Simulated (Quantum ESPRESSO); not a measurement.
# Band structure of WS₂

Tungstenite (WS₂) (space group P6₃/mmc, No. 194); a = 3.153 Å and c = 12.323 Å. These bands were taken from a PBE calculation by Quantum ESPRESSO (a plane-wave cutoff of 844 eV). Dots are the computed points. Zero is the top of the valence band.

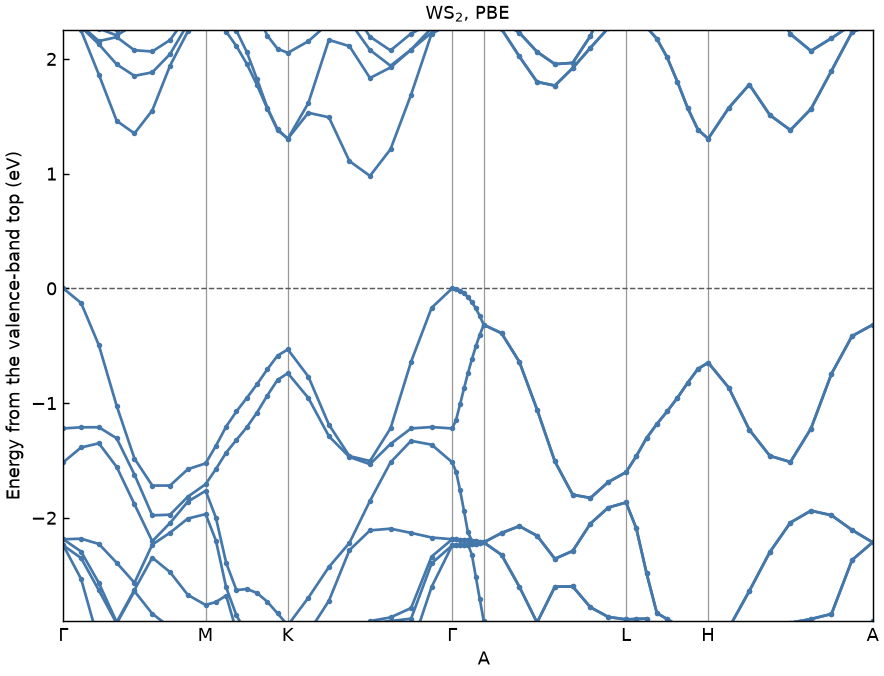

Along this path the valence-band top lies at Γ and the conduction-band bottom between Γ and K (about 50 % of the way from Γ). The gap between them is 0.98 eV and indirect; the smallest vertical gap is 1.84 eV, at K. Gaps from PBE tend to fall short of measured ones, often by a third or more. Spin–orbit coupling is left out; with W in the crystal it would split and shift some of these bands, gaps included.

Measured cost of this study's runs, whether or not they are used above (Quantum ESPRESSO's pw.x, PBE, WS2, 6 atoms, cutoff 62 Ry), all on 8 MPI ranks of Arm Neoverse V2, shared host:

| run | k-mesh | wall time |
| --- | --- | --- |
| SCF | 6×6×2 | 9.9 s |
| bands at fixed density | – | 13 s |

Each time is that of one step. Some steps read the files of earlier runs, which need not all be listed here.

[This study's Quantum ESPRESSO runs used version 7.5.]
